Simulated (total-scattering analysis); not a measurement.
# Picking out the neighbours of Ni in liquid Ni₃Pt

Liquid Ni₃Pt at 2520 K, in a periodic box of 500 atoms; classical molecular dynamics, EAM universal-3 functions (Foiles, Baskes and Daw, Phys. Rev. B 33, 7983 (1986)). The density is 10.67 g/cm³. All curves are averages over 5.2 ps. F(Q) was worked out twice from the same atoms, with all Ni as ⁵⁸Ni and as ⁶²Ni.

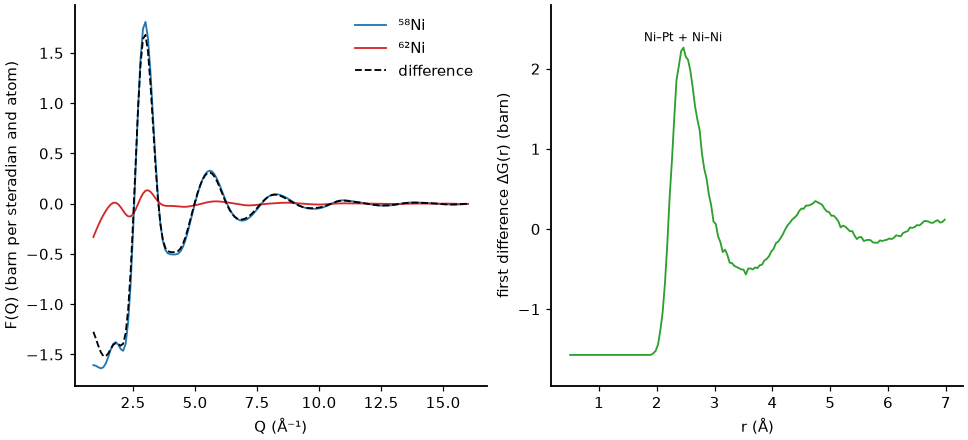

⁵⁸Ni scatters neutrons with a length of 14.40 fm, ⁶²Ni with −8.70 fm. All other atoms scatter as before, so in the difference of the two F(Q) every pair without Ni cancels. What is left weighs Ni–Pt with 53 % and Ni–Ni with 47 %. The right panel shows the same difference by distance, taken straight from the pair functions: a peak at 2.45 Å for Ni–Pt and Ni–Ni. The negative length of ⁶²Ni turns the waves of its pairs with other elements upside down, where they cancel part of the others: its F(Q) varies much less.

Unless a measurement is named, the values are calculated.

Run time: 24 s on 1 thread of AMD EPYC 7R43 (Zen 3), shared host (LAMMPS, dynamics of 29018 steps in all, Ni3Pt, 500 atoms).
